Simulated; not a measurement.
# A sum rule for NaH

NaH (space group Fm3̄m, No. 225), a = 4.880 Å. The run used PBE, for independent particles, on a mesh of 10 × 10 × 10 k-points, with Gaussian lines of 0.17 eV full width.

All transitions between bands add to the electrons' share of the dielectric constant, ε∞, each weighted by the inverse of its energy.

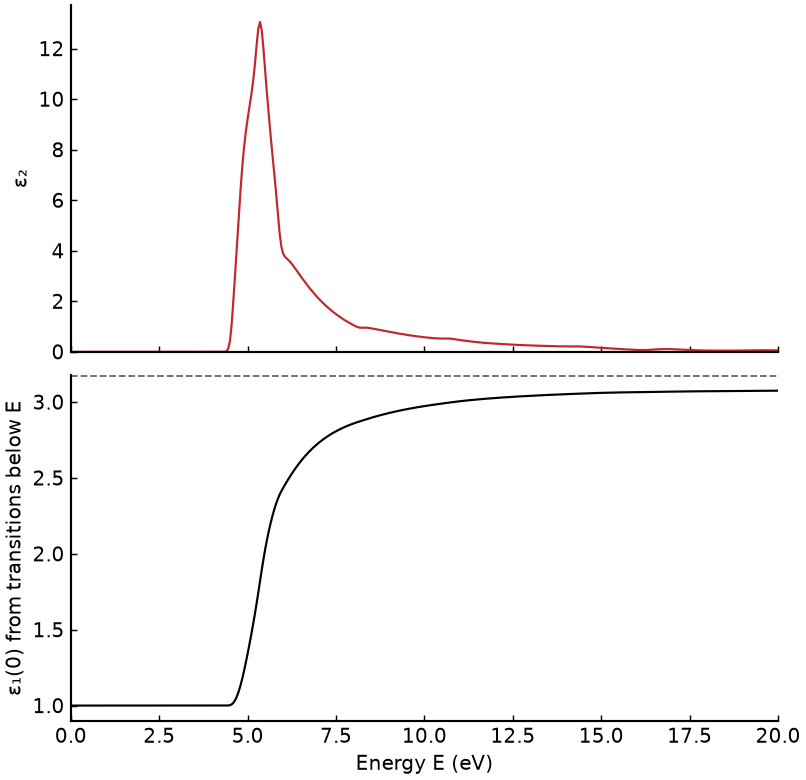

The lower curve adds up the transitions by ε₁(0) = 1 + (2/π) ∫ ε₂(E)/E dE, from zero to the energy on the axis. The dashed line marks where the run's own curve of ε₁ starts, 3.17. Half of what exceeds 1 is reached at 5.5 eV; transitions above 8 eV add 0.31. The integral ends at 3.07, so a small part comes from transitions beyond the plot. Weighted with E instead of 1/E, the same integral counts electrons: up to 20 eV it comes to 1.8 electrons for each NaH.

Without local fields ε∞ as a rule comes out larger than with them. The attraction between electron and hole is left out; with a gap this wide it binds excitons that shape the first part of a measured spectrum. PBE as a rule gives too small a gap, and with it too large a dielectric constant.

Values given without a source come from calculations.

Measured cost: 3.9 s on 4 threads of Arm Neoverse N1, shared host (SCF and optical response, PBE, NaH, 2 atoms, k-mesh 8×8×8, cutoff 420 eV, dense mesh 10×10×10).
